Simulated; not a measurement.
TiO: single-point calculation

- system: TiO (10 atoms in the cell)
- method: DFT PBE, scalar-relativistic, plane waves, PAW, no spin polarisation

The structure derives from an entry of the Crystallography Open Database. Figures and captions count atoms from 1; the log counts them from 0 in places.

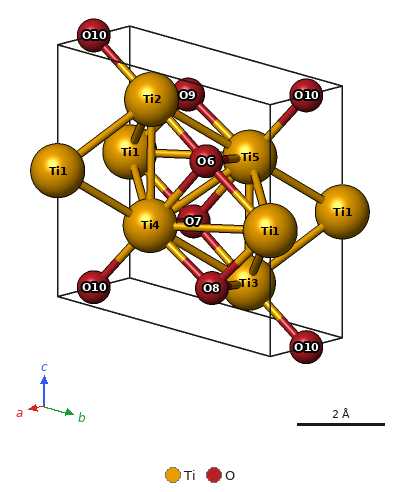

**Figure 1.** The structure (ball-and-stick view of the cell of the calculation, seen slightly off an axis; atoms are numbered from 1 in the order of the input). Near neighbours in the crystal (not all of them lie inside the picture): Ti has 4 O at 2.03 to 2.23 Å and 10 Ti at 2.89 to 3.03 Å; Ti has 5 O at 1.95 to 2.17 Å and 9 Ti at 2.89 to 2.99 Å; Ti has 5 O at 2.07 to 2.11 Å and 10 Ti at 2.89 to 3.03 Å; O has 5 Ti at 1.95 to 2.23 Å; O has 4 Ti at 2.04 to 2.07 Å.

Summary:

```tsv
quantity	value
outcome	converged
space group (tolerance 0.01 Å)	C2/m (12)
electrons treated	90
free energy	−15347.8246 eV
Fermi energy	14.628 eV
gap on the k-point mesh	none (metallic)
largest force (length of the vector)	2.024 eV/Å
hardware	2 threads of Intel Xeon @ 2.50GHz (Skylake/Cascade Lake), 189 GiB of memory available, shared host
wall time	59 s (CPU time 1.8 min)
peak memory	0.74 GiB
```

Input:
```yaml
crystal:
  lattice:
    - [0.0, -4.142, 0.0]
    - [-4.67, 2.071, 0.0]
    - [1.7635559969, 0.0, -5.5830901162]
  atoms:
    - { symbol: Ti, position: [0.0, 0.0, 0.5] }
    - { symbol: Ti, position: [0.664, 0.328, 0.836] }
    - { symbol: Ti, position: [0.336, 0.672, 0.164] }
    - { symbol: Ti, position: [0.66, 0.32, 0.3334] }
    - { symbol: Ti, position: [0.34, 0.68, 0.6666] }
    - { symbol: O, position: [0.819, 0.638, 0.676] }
    - { symbol: O, position: [0.181, 0.362, 0.324] }
    - { symbol: O, position: [0.835, 0.67, 0.181] }
    - { symbol: O, position: [0.165, 0.33, 0.819] }
    - { symbol: O, position: [0.5, 0.0, 0.0] }
basis:
  ecutwfc: 420
  fft_grid_basis: typed
kpoints:
  mp_grid: { grid: [8, 8, 6] }
hamiltonian:
  xc: pbe
scf:
  occupations: { method: gaussian, width: 0.05 }
  n_extra_bands: 10
output:
  forces: true
  stress: false
  eigenvalues: true
  bader: false
  write_density: false
  volumetric_format: npy
  band_densities:
    - { e_range: [-0.25, 0.25] }
    - { e_range: [-1.2, 0.0] }
    - { e_range: [0.0, 1.2] }
    - { e_range: [-8.55, -4.15] }
    - { e_range: [-19.62, -19.38] }
    - { e_range: [-21.29, -20.06] }
  dos:
    e_range: [-30, 8]
    de: 0.02
    method: { smearing: { sigma: 0.03, scheme: gaussian } }
    projected: { site_lists: { O: [O], Ti: [Ti] } }
checkpoint:
  read: start.run
  write: ck
  compress: false
  write_wavefunctions: false
  write_every: 100000
```

Launch command:
```bash
dft run input.yaml --threads 2 --pin off --max-ram 4096MiB --backend cpu --events-out ev --progress --plain --runs-dir out
```

Output:
```
scf.n_extra_bands = 10 over 45 filled bands (N_el = 90.0): the run solves 55 bands
Engine: dft, x86_64-unknown-linux-gnu
Pseudopotentials: kind: paw
Pseudopotential: Ti, paw, valence charge 12, recommended cutoff 420 eV (normal), Ti.paw
Pseudopotential: O, paw, valence charge 6, recommended cutoff 420 eV (normal), O.paw
Functional definition: PBE
  parameter kappa = 0.804
  parameter beta = 0.06672455060314922
  exchange = pbe_x(kappa = kappa, mu = beta*pi^2/3)
  correlation = pbe_c(beta = beta)
Crystal: 10 atoms, lattice volume = 107.994 Å³
Basis set: ecut = 420 eV, 2097 PW (Γ), exchange–correlation on 60×72×80 points (8 copies of the dense FFT grid, shifted against one another)
Bands: 55, of which v1, the nominal top of the filled ones, is band 45 counted from 1 (44 counted from 0)
Symmetry: 4 space group operations
Space group: C2/m (ITA 12), of the structure as read, at distance tolerance 4.8e-5 Å
k-points: 114 of 384
Non-local potential: Ti, projectors of the file, l = 0: 3, l = 1: 2, l = 2: 3, l = 3: 1
Non-local potential: O, projectors of the file, l = 0: 2, l = 1: 2, l = 2: 1
PAW form: soft (Blöchl's): semilocal exchange-correlation on the pseudo side does not see the compensation charge
PAW one-centre angular grid: Ti, 590 points (default); XC on 64 Gauss nodes
PAW one-centre angular grid: O, 110 points (default); XC on 64 Gauss nodes
Initial density: read from a saved state, or passed on in memory by an earlier SCF of this step, an earlier step, the calling program or the single point that the run made first
Stability of the state it starts from, as read at its close in the unpolarized treatment: not read negative (Ritz values of 1 − χ₀K, real part plus size of imaginary part, from 1.0 to 1.2, by its mixing steps under the symmetry group of the SCF that read it)
Initial wavefunctions: pseudopotential atomic-orbital guess
Functional: x = pbe(κ = 0.804, μ = 0.2195149727645171), c = pbe(β = 0.06672455060314922)
iter 1 solved again at ethr=2.33e-7 eV; its pass at ethr=3.10e-3 eV (dr2=2.10e-4 eV) is discarded
SCF iter   1: F=—  HF=-15347.824558 eV  |F-HF|=—  |Δ(HF+E_count)|=         —  Δρ=6.27e-6  dr2=3.78e-8  ethr=2.33e-7  ⟨swp⟩=4.3  Hψ=39886  notcnv=0
eigensolver tolerance schedule: the retry pair's looser diagonalisation over-reported the residual by 5545.07 of it (diagonalisation noise at 0.71 of the residual, at the tolerance the schedule requests for it); recorded, not acted on — ethr = c·dr2/N_el stays at c = 1.0e-1
preconditioner: auto → LDOS  [metal: Δε(μ)=0.001 eV  Ē_g=9.463 eV  σ=0.050 eV  W_gap=0.01  n_scr=36 (ndim 8)  ℏωp=25.3 eV  f_vac=0.022  D(μ)=4.59/eV (n_scr^D=38)  β→1.0]
SCF iter   2: F=—  HF=-15347.824557 eV  |F-HF|=—  |Δ(HF+E_count)|=   3.72e-7  Δρ=5.83e-6  dr2=5.75e-8  ethr=4.20e-11  ⟨swp⟩=11.4  Hψ=28288  notcnv=0
SCF iter   3: F=-15347.824557 eV  HF=-15347.824557 eV  |F-HF|=3.15e-10  |Δ(HF+E_count)|=   7.45e-9  Δρ=9.44e-7  dr2=6.78e-10  ethr=4.20e-11  ⟨swp⟩=2.3  Hψ=19989  notcnv=0
SCF 1 converged in 3 iterations: F = -15347.824557 eV  dr2 = 6.78e-10
  greatest PAW one-centre occupation: 0.999 electrons in one spin orbital (limit 2), on the Ti atom at site 2 (counted from 0), in its partial waves of l = 0
NSCF: frozen V_eff on 34 k-points
SCF converged after 3 iterations
Free energy (F): -15347.824557 eV
Harris-Foulkes:  -15347.824557 eV  (|F-HF|=3.15e-10)
Internal energy: -15347.818819 eV  (E = F + TS)
E sigma→0 (E₀):  -15347.821688 eV
Entropy (-TS):   -0.005738 eV (-0.574 meV/atom)
Fermi energy:    14.627624 eV
--- Per-component energies (eV) ---
  E_band       = -683.282463
  E_kinetic    = 2253.639741
  E_local      = -5453.511120  (includes V_loc(G=0)·N_el)
  E_nonlocal   = 277.804437
  E_hartree    = 2180.424178
  E_xc         = -862.623275
  E_vxc        = -1089.561273  (∫ρ·V_xc dr)
  E_paw        = -6028.714495  (= ΣΔE_a)
  E_vpaw       = -1032.516031  (= ΣTr[D̂ρ^β])
  E_aug_tail   = 0.012812  (compensation charges beyond the density's cutoff)
  E_ewald      = -7714.851097
  E_smearing   = -0.005738  (= −TS)
  E_closure    = 0.000000  (closes the sum)
  Σ components = -15347.824557   (vs F -15347.824557, Δ=0.00e0)
--- Forces (eV/Å), atoms counted from 1 ---
  atom   1  Ti     0.00000000     0.00000000     0.00000000
  atom   2  Ti     1.10568340    -0.00000000    -0.28112157
  atom   3  Ti    -1.10568340     0.00000000     0.28112157
  atom   4  Ti     0.90811673     0.00000000     0.38336921
  atom   5  Ti    -0.90811673    -0.00000000    -0.38336921
  atom   6  O     -1.79739807     0.00000000     0.93084588
  atom   7  O      1.79739807    -0.00000000    -0.93084588
  atom   8  O      0.13072002     0.00000000     0.74223553
  atom   9  O     -0.13072002    -0.00000000    -0.74223553
  atom  10  O      0.00000000     0.00000000     0.00000000
  max |Σ_I F_I| component: 3.16e-30 eV/Å
--- Band table (eV; the first three rows and the last of 114) ---
  k-point 0: bands = ["-43.1243", "-43.0674", "-42.9396", "-42.9158", "-42.5009", "-19.7733", "-19.7149", "-19.6334", "-19.4620", "-19.4307", "-19.3582", "-19.3402", "-19.3400", "-19.2885", "-19.2609", "-19.0720", "-18.9612", "-18.9448", "-18.8547", "-18.4014", "-6.6311", "-5.9447", "-5.9158", "-5.7689", "-4.7854", "6.9151", "7.2673", "7.3666", "7.4301", "7.4915", "7.9980", "8.0574", "8.1977", "8.7369", "8.8153", "8.8847", "9.2272", "9.8636", "10.0332", "10.3705", "11.7456", "12.4040", "14.1102", "14.1530", "14.3874", "14.4567", "14.8147", "15.4049", "15.6147", "15.7461", "15.7878", "15.9967", "16.2574", "16.5051", "16.6532"]
  k-point 1: bands = ["-43.1215", "-43.0691", "-42.9420", "-42.9145", "-42.5008", "-19.7540", "-19.7003", "-19.6291", "-19.4808", "-19.4166", "-19.3714", "-19.3393", "-19.3247", "-19.2989", "-19.2545", "-19.0780", "-18.9768", "-18.9606", "-18.8541", "-18.4016", "-6.5782", "-5.9708", "-5.9203", "-5.7674", "-4.8130", "6.9977", "7.3249", "7.4171", "7.4491", "7.6008", "7.9729", "8.0903", "8.1354", "8.6229", "8.7909", "8.9880", "9.1475", "9.7612", "9.8535", "10.2691", "11.8728", "12.5726", "14.1124", "14.1507", "14.3234", "14.5764", "14.8759", "15.4048", "15.4604", "15.6883", "15.8123", "16.1613", "16.2389", "16.3575", "16.5469"]
  k-point 2: bands = ["-43.1153", "-43.0734", "-42.9462", "-42.9126", "-42.5007", "-19.7091", "-19.6695", "-19.6190", "-19.5070", "-19.4015", "-19.3961", "-19.3380", "-19.3247", "-19.2936", "-19.2377", "-19.0972", "-19.0059", "-18.9966", "-18.8522", "-18.4021", "-6.4397", "-6.0627", "-5.9311", "-5.7545", "-4.8693", "7.2063", "7.4246", "7.4941", "7.5965", "7.7450", "7.9985", "8.0246", "8.1605", "8.3945", "8.7512", "8.9615", "9.1963", "9.3716", "9.6490", "10.0526", "12.0579", "12.9462", "14.0342", "14.1998", "14.2263", "14.8375", "14.9015", "15.4306", "15.4365", "15.5493", "15.8855", "15.9169", "16.2829", "16.3190", "16.4754"]
  k-point 113: bands = ["-43.0873", "-43.0868", "-42.9333", "-42.9329", "-42.5053", "-19.7322", "-19.7217", "-19.7097", "-19.6271", "-19.5589", "-19.4129", "-19.2888", "-19.2663", "-19.1951", "-19.1461", "-19.0693", "-19.0241", "-18.9688", "-18.9252", "-18.3860", "-5.7616", "-5.6879", "-5.6471", "-5.4903", "-4.9450", "6.6242", "6.6601", "6.7252", "6.8076", "7.0224", "7.2317", "7.6981", "7.8855", "8.0813", "8.2721", "8.2892", "8.7438", "8.8715", "8.9610", "10.4506", "13.0343", "13.6056", "13.9977", "14.1735", "15.0454", "15.3979", "15.7387", "15.8198", "15.9297", "15.9304", "15.9849", "16.1468", "16.1881", "16.3629", "16.6909"]
--- Band densities, each state counted as filled ---
  window                                       electrons  max residual (eV)  cut levels
  e_range: [-0.25, 0.25]                        2.510417             1.6e-4           0
  e_range: [-1.2, 0]                            6.098958             3.4e-6           0
  e_range: [0, 1.2]                             7.932292             2.2e-4           0
  e_range: [-8.55, -4.15]                      30.000000             2.3e-6           0
  e_range: [-19.62, -19.38]                     2.000000             1.4e-6           0
  e_range: [-21.29, -20.06]                     8.000000             9.1e-7           0
```

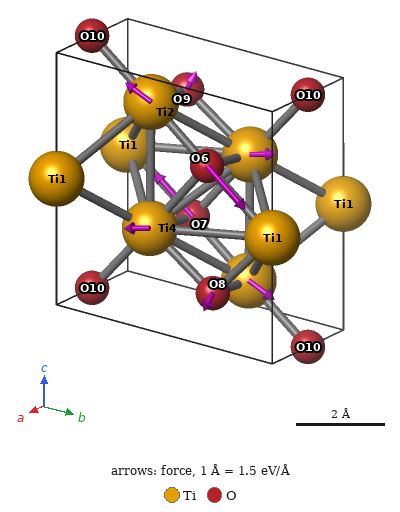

**Figure 2.** Forces on the atoms as pink arrows (ball-and-stick view of the cell of the calculation, seen slightly off an axis; atoms are numbered from 1 in the order of the input). The largest act on O6, O7 (2.02 eV/Å); Ti2, Ti3 (1.14 eV/Å); Ti4, Ti5 (0.99 eV/Å); O8, O9 (0.75 eV/Å). The geometry is not a stationary point of this energy.
